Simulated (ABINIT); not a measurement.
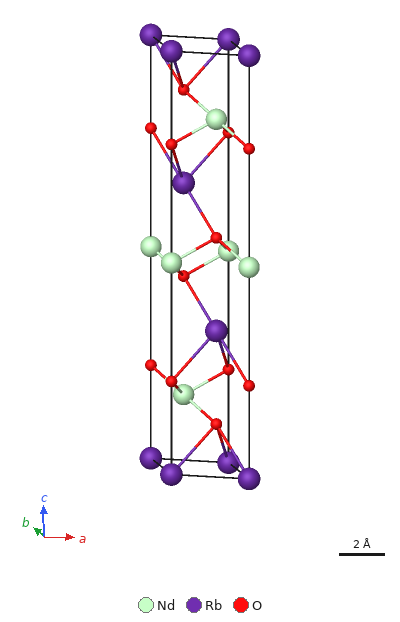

*The structure (ball-and-stick view of the cell 3 times as large as that of the calculation, set on its symmetry axes, seen slightly off an axis). An atom can appear more than once, as a periodic image.*

Hubbard response calculation of RbNdO₂ (part 1 of 3)

RbNdO₂ (4 atoms in the cell), computed with Kohn-Sham DFT of a periodic cell, LDA-PZ, DFT+U, JTH PAW LDA v2.0, spin-polarised (ABINIT 10.8.3).

The structure derives from an entry of the Crystallography Open Database.

**Input file**
```
# Datasets
ndtset 2

# Pseudopotentials
pp_dirpath "./"
pseudos "Nd.LDA_PW-JTH.xml, Rb.LDA_PW-JTH.xml, O.LDA_PW-JTH.xml"

# Structure
acell 6.8563152722 6.8563152722 6.8563152722 Angstrom
rprim
     0.2653028526     0.1531726734     0.9519204423
    -0.2653028526     0.1531726734     0.9519204423
     0.0000000000    -0.3063453467     0.9519204423
ntypat 3
znucl 60 37 8
natom 4
typat 1 2 3 3
xred
            1/2            1/2            1/2
            0.0            0.0            0.0
   0.7800000000   0.7800000000   0.7800000000
   0.2200000000   0.2200000000   0.2200000000

# Plane-wave basis
ecut 19.0
pawecutdg 38.0

# k points
kptopt 2
ngkpt 4 4 4
nshiftk 1
shiftk 0.0 0.0 0.0

# Exchange and correlation
ixc -1009

# Bands and occupations
nband 26
occopt 3
tsmear 0.00183747

# Spin
nsppol 2
spinat
     0.0000000000     0.0000000000     3.0000000000
     0.0000000000     0.0000000000     0.0000000000
     0.0000000000     0.0000000000     0.0000000000
     0.0000000000     0.0000000000     0.0000000000
nsym 1

# DFT+U
usepawu 1
lpawu 3 -1 -1
upawu 0.0 0.0 0.0 eV
jpawu 0.0 0.0 0.0 eV
dmatpuopt 2

# SCF cycle
nstep 120
tolvrs 1.0e-9

# Output
prteig 0
prtebands 0
prtden 0
prtwf 0

# Linear response
irdwfk 1
macro_uj 4
pawujat 1
pawujv1 -0.1 eV
pawujv2 0.1 eV
```

**File gs.abi**
```
# Pseudopotentials
pp_dirpath "./"
pseudos "Nd.LDA_PW-JTH.xml, Rb.LDA_PW-JTH.xml, O.LDA_PW-JTH.xml"

# Structure
acell 6.8563152722 6.8563152722 6.8563152722 Angstrom
rprim
     0.2653028526     0.1531726734     0.9519204423
    -0.2653028526     0.1531726734     0.9519204423
     0.0000000000    -0.3063453467     0.9519204423
ntypat 3
znucl 60 37 8
natom 4
typat 1 2 3 3
xred
            1/2            1/2            1/2
            0.0            0.0            0.0
   0.7800000000   0.7800000000   0.7800000000
   0.2200000000   0.2200000000   0.2200000000

# Plane-wave basis
ecut 19.0
pawecutdg 38.0

# k points
kptopt 2
ngkpt 4 4 4
nshiftk 1
shiftk 0.0 0.0 0.0

# Exchange and correlation
ixc -1009

# Bands and occupations
nband 26
occopt 3
tsmear 0.00183747

# Spin
nsppol 2
spinat
     0.0000000000     0.0000000000     3.0000000000
     0.0000000000     0.0000000000     0.0000000000
     0.0000000000     0.0000000000     0.0000000000
     0.0000000000     0.0000000000     0.0000000000
nsym 1

# DFT+U
usepawu 1
lpawu 3 -1 -1
upawu 0.0 0.0 0.0 eV
jpawu 0.0 0.0 0.0 eV
dmatpuopt 2

# SCF cycle
nstep 120
tolvrs 1.0e-9

# Output
prteig 0
prtebands 0
prtden 0
```

Run as:
```bash
abinit gs.abi > log 2>&1
ln -s gso_WFK runi_DS1_WFK
ln -s gso_WFK runi_DS2_WFK
abinit run.abi > log 2>&1
lruj runo_DS1_LRUJ.nc runo_DS2_LRUJ.nc > lruj.log 2>&1
```

**Log**
```
.Version 10.8.3 of ABINIT
 DATASET    1 : space group P1 (#  1); Bravais aP (primitive triclinic)
================================================================================
 Values of the parameters that define the memory need for DATASET  1.
     intxc =       0    ionmov =       0      iscf =      17    lmnmax =      32
     lnmax =       8     mgfft =      54  mpssoang =       4    mqgrid =    3001
     natom =       4  nloc_mem =       2    nspden =       2   nspinor =       1
    nsppol =       2      nsym =       1    n1xccc =       1    ntypat =       3
    occopt =       3   xclevel =       1
       mpw =        2001          nfft =      157464          nkpt =          36
 PAW method is used; the additional fine FFT grid is defined by:
   mgfftf=        72    nfftf =    373248
================================================================================
================================================================================

 DATASET    2 : space group P1 (#  1); Bravais aP (primitive triclinic)
================================================================================
 Values of the parameters that define the memory need for DATASET  2.
     intxc =       0    ionmov =       0      iscf =      17    lmnmax =      32
     lnmax =       8     mgfft =      54  mpssoang =       4    mqgrid =    3001
     natom =       4  nloc_mem =       2    nspden =       2   nspinor =       1
    nsppol =       2      nsym =       1    n1xccc =       1    ntypat =       3
    occopt =       3   xclevel =       1
       mpw =        2001          nfft =      157464          nkpt =          36
 PAW method is used; the additional fine FFT grid is defined by:
   mgfftf=        72    nfftf =    373248
================================================================================
================================================================================

--------------------------------------------------------------------------------
------------- Echo of variables that govern the present computation ------------
--------------------------------------------------------------------------------
 -outvars: echo values of preprocessed input variables --------
            acell      1.2956558097E+01  1.2956558097E+01  1.2956558097E+01 Bohr
              amu      1.44240000E+02  8.54678000E+01  1.59994000E+01
         atvshift1      -0.00367   -0.00367   -0.00367   -0.00367   -0.00367
                        -0.00367   -0.00367    0.00367    0.00367    0.00367
                         0.00367    0.00367    0.00367    0.00367    0.00000
                         0.00000    0.00000    0.00000    0.00000    0.00000
                         0.00000    0.00000    0.00000    0.00000    0.00000
                         0.00000    0.00000    0.00000    0.00000    0.00000
                         0.00000    0.00000    0.00000    0.00000    0.00000
                         0.00000    0.00000    0.00000    0.00000    0.00000
                         0.00000    0.00000    0.00000    0.00000    0.00000
                         0.00000    0.00000    0.00000    0.00000    0.00000
                         0.00000    0.00000    0.00000    0.00000    0.00000
                         0.00000
         atvshift2       0.00367    0.00367    0.00367    0.00367    0.00367
                         0.00367    0.00367   -0.00367   -0.00367   -0.00367
                        -0.00367   -0.00367   -0.00367   -0.00367    0.00000
                         0.00000    0.00000    0.00000    0.00000    0.00000
                         0.00000    0.00000    0.00000    0.00000    0.00000
                         0.00000    0.00000    0.00000    0.00000    0.00000
                         0.00000    0.00000    0.00000    0.00000    0.00000
                         0.00000    0.00000    0.00000    0.00000    0.00000
                         0.00000    0.00000    0.00000    0.00000    0.00000
                         0.00000    0.00000    0.00000    0.00000    0.00000
                         0.00000    0.00000    0.00000    0.00000    0.00000
                         0.00000
           diemix      4.50000000E-01
             ecut      1.90000000E+01 Hartree
           irdwfk           1
              ixc       -1009
           jdtset        1    2
           kptopt           2
         kptrlatt        4    0    0      0    4    0      0    0    4
          kptrlen      2.74992946E+01
            lpawu           3      -1      -1
         macro_uj        4
            natom           4
            nband          26
        natvshift        7
           ndtset           2
            ngfft          54      54      54
          ngfftdg          72      72      72
             nkpt          36
           nspden           2
           nsppol           2
            nstep         120
             nsym           1
           ntypat           3
           occopt           3
        pawecutdg      3.80000000E+01 Hartree
           pawujv1    -3.6749322176E-03 Hartree
           pawujv2     3.6749322176E-03 Hartree
           prtden           0
        prtebands           0
           prteig           0
            prtwf           0
            rprim      2.6530285260E-01  1.5317267340E-01  9.5192044230E-01
                      -2.6530285260E-01  1.5317267340E-01  9.5192044230E-01
                       0.0000000000E+00 -3.0634534670E-01  9.5192044230E-01
          spgroup           1
           spinat      0.0000000000E+00  0.0000000000E+00  3.0000000000E+00
                       0.0000000000E+00  0.0000000000E+00  0.0000000000E+00
                       0.0000000000E+00  0.0000000000E+00  0.0000000000E+00
                       0.0000000000E+00  0.0000000000E+00  0.0000000000E+00
           tolvrs      1.00000000E-09
           tsmear      1.83747000E-03 Hartree
            typat      1  2  3  3
          usepawu           1
           useylm           1
           xangst      4.9578481676E-17  3.4281546676E-10  9.7899999997E+00
                       0.0000000000E+00  0.0000000000E+00  0.0000000000E+00
                      -2.9284060516E-18  5.3479197449E-10  1.5272400000E+01
                       1.8545656241E-17  1.5083878459E-10  4.3075999999E+00
            xcart      9.3689752106E-17  6.4782734390E-10  1.8500418772E+01
                       0.0000000000E+00  0.0000000000E+00  0.0000000000E+00
                      -5.5338854230E-18  1.0106103661E-09  2.8860653284E+01
                       3.5046211120E-17  2.8504399203E-10  8.1401842597E+00
             xred      5.0000000000E-01  5.0000000000E-01  5.0000000000E-01
                       0.0000000000E+00  0.0000000000E+00  0.0000000000E+00
                       7.8000000000E-01  7.8000000000E-01  7.8000000000E-01
                       2.2000000000E-01  2.2000000000E-01  2.2000000000E-01
            znucl       60.00000   37.00000    8.00000

================================================================================

 chkinp: Checking input parameters for consistency, jdtset=   1.

 chkinp: Checking input parameters for consistency, jdtset=   2.

================================================================================
== DATASET  1 ==================================================================

--- !DatasetInfo
iteration_state: {dtset: 1, }
dimensions: {natom: 4, nkpt: 36, mband: 26, nsppol: 2, nspinor: 1, nspden: 2, mpw: 2001, }
cutoff_energies: {ecut:  19.0, pawecutdg:  38.0, }
electrons: {nelect:   3.50000000E+01, charge:   0.00000000E+00, occopt:   3.00000000E+00, tsmear:   1.83747000E-03, }
meta: {optdriver: 0, ionmov: 0, optcell: 0, iscf: 17, paral_kgb: 0, }
...

 Real(R)+Recip(G) space primitive vectors, cartesian coordinates (Bohr,Bohr^-1):
 R(1)=  3.4374118  1.9845906 12.3336125  G(1)=  0.1454583  0.0839804  0.0270264
 R(2)= -3.4374118  1.9845906 12.3336125  G(2)= -0.1454583  0.0839804  0.0270264
 R(3)=  0.0000000 -3.9691813 12.3336125  G(3)=  0.0000000 -0.1679608  0.0270264
 Unit cell volume ucvol=  5.0482872E+02 bohr^3
 Angles (23,13,12)=  3.07698982E+01  3.07698982E+01  3.07698982E+01 degrees

 Coarse grid specifications (used for wave-functions):

 getcut: wavevector=  0.0000  0.0000  0.0000  ngfft=  54  54  54
         ecut(hartree)=     19.000   => boxcut(ratio)=   2.12434

 Fine grid specifications (used for densities):

 getcut: wavevector=  0.0000  0.0000  0.0000  ngfft=  72  72  72
         ecut(hartree)=     38.000   => boxcut(ratio)=   2.00258

--- Pseudopotential description ------------------------------------------------
- pspini: atom type   1  psp file is ./Nd.LDA_PW-JTH.xml
 Pseudopotential format is: paw10
 basis_size (lnmax)=  8 (lmn_size= 32), orbitals=   0   0   1   1   2   2   3   3
 Spheres core radius: rc_sph= 2.50713347
 Shapefunction is SIN type: shapef(r)=[sin(pi*r/rshp)/(pi*r/rshp)]**2
 Radius for shape functions =  2.31598197
 Compensation charge density is not taken into account in XC energy/potential

- pspini: atom type   2  psp file is ./Rb.LDA_PW-JTH.xml
 Pseudopotential format is: paw10
 basis_size (lnmax)=  5 (lmn_size= 13), orbitals=   0   0   1   1   2
 Spheres core radius: rc_sph= 2.31324876
 Shapefunction is BESSEL type: shapef(r,l)=aa(1,l)*jl(q(1,l)*r)+aa(2,l)*jl(q(2,l)*r)
 Radius for shape functions =  1.75956284
 Compensation charge density is not taken into account in XC energy/potential

- pspini: atom type   3  psp file is ./O.LDA_PW-JTH.xml
 Pseudopotential format is: paw10
 basis_size (lnmax)=  4 (lmn_size=  8), orbitals=   0   0   1   1
 Spheres core radius: rc_sph= 1.41465230
 Shapefunction is SIN type: shapef(r)=[sin(pi*r/rshp)/(pi*r/rshp)]**2
 Radius for shape functions =  1.20231231
 Compensation charge density is not taken into account in XC energy/potential

   4.31755006E+03                                ecore*ucvol(ha*bohr**3)
--------------------------------------------------------------------------------

-inwffil : will read wavefunctions from disk file runi_DS1_WFK

 ******************************************
 DFT+U Method used: FLL
 ******************************************

================================================================================

--- !BeginCycle
iteration_state: {dtset: 1, }
solver: {iscf: 17, nstep: 120, nline: 4, wfoptalg: 10, }
tolerances: {tolvrs: 1.00E-09, }
...
```

Cost: the ABINIT run behind this (4 atoms in its input) took 31 min of wall time on one thread of Intel Xeon 6975P-C (Granite Rapids). The host was shared with other jobs, which can slow a run.
